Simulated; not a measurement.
# Phonon dispersion of AlN

AlN, cubic, space group Fm3̄m (No. 225), with a = 4.010 Å. The phonons were computed with LDA by linear response on a 4 × 4 × 4 mesh of wavevectors, at the computed lattice constants. The density of states beside it is slightly smoothed.

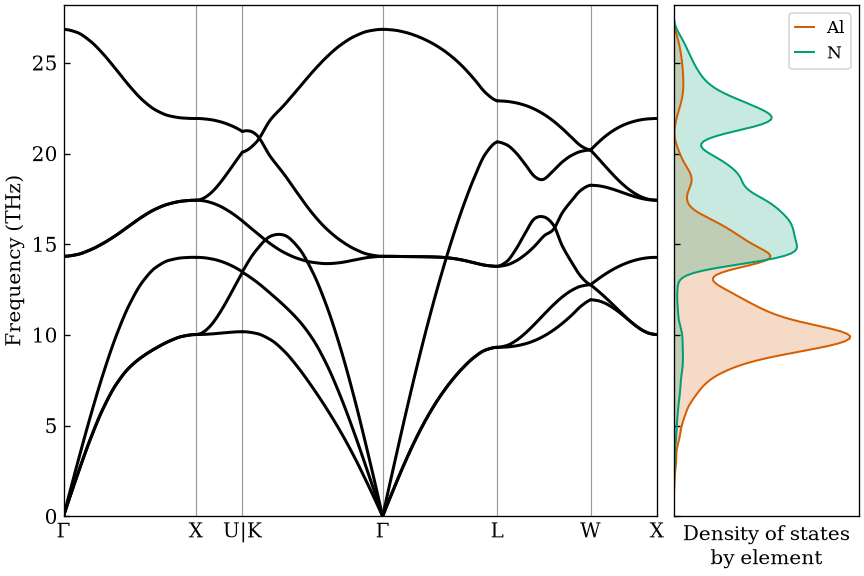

In the lowest 30 % of the frequency range Al has 79 % of the density of states, in the highest quarter N has 88 %. The slopes of the acoustic branches next to Γ give speeds of sound towards X of 8.7 km/s for the two transverse waves and 11.1 km/s for the longitudinal one. Along Γ–X, for example, the two lowest branches coincide: they are the transverse acoustic pair, which reaches 10.02 THz at X. At 300 K the thermal energy kT corresponds to 6.25 THz; the harmonic heat capacity then reaches 63 % of the classical 3R per mole of atoms. The LO–TO splitting is included. It puts the highest mode at Γ, approached from X, at 26.85 THz; without it all modes there would lie at 14.33 THz or below.

This is not the usual form of AlN, which has the space group P6₃mc.

The run (DFPT phonons, LDA, AlN, 2 atoms, k-mesh 12×12×12, cutoff 420 eV, q-mesh 4×4×4) took 34 s on 4 threads of Arm Neoverse V1, shared host.
